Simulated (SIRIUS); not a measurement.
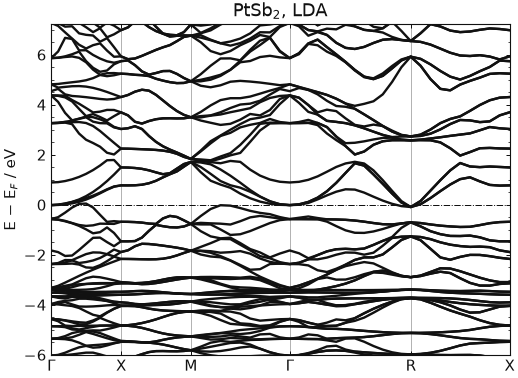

Band structure. Energies are counted from the Fermi level.

Which Bravais lattice do the labels of the path belong to?

Answer. A simple cubic lattice: the path Γ–X–M–Γ–R–X runs through the special points of its Brillouin zone.

System: pyrite-type PtSb2, space group Pa-3, 12 atoms in the cell.

```cif
data_structure
_symmetry_space_group_name_H-M 'P 1'
_symmetry_Int_Tables_number 1
_cell_length_a 6.4423
_cell_length_b 6.4423
_cell_length_c 6.4423
_cell_angle_alpha 90.000
_cell_angle_beta 90.000
_cell_angle_gamma 90.000
_cell_volume 267.38
loop_
_atom_site_label
_atom_site_type_symbol
_atom_site_fract_x
_atom_site_fract_y
_atom_site_fract_z
_atom_site_occupancy
Pt1 Pt 0.00000 0.50000 0.50000 1
Pt2 Pt 0.50000 0.50000 0.00000 1
Pt3 Pt 0.50000 0.00000 0.50000 1
Pt4 Pt 0.00000 0.00000 0.00000 1
Sb1 Sb 0.37530 0.12470 0.87530 1
Sb2 Sb 0.12470 0.87530 0.37530 1
Sb3 Sb 0.87530 0.37530 0.12470 1
Sb4 Sb 0.62470 0.62470 0.62470 1
Sb5 Sb 0.62470 0.87530 0.12470 1
Sb6 Sb 0.87530 0.12470 0.62470 1
Sb7 Sb 0.12470 0.62470 0.87530 1
Sb8 Sb 0.37530 0.37530 0.37530 1
```

Method: LDA, all-electron FP-LAPW, no spin polarisation, no spin-orbit coupling, 4×4×4 k mesh, Fermi-Dirac smearing of 0.05 eV (SIRIUS 7.12.0).

Is there a gap at the Fermi level?

Answer. A metal: bands cross the Fermi level along this path.

Spin-orbit coupling is left out, which matters for Pt and Sb. The bands overlap only a little at an even electron count, and semilocal functionals can close small gaps, so the real material need not be a metal. The k mesh is thin for a metal, so its Fermi level is uncertain. Bands are joined in order of energy, so crossings between the computed points show as kinks or gaps.

Cost: the LDA band structure behind this (12 atoms in its input) took 38 min on 2 threads of Arm Neoverse V2. The host was shared with other jobs.
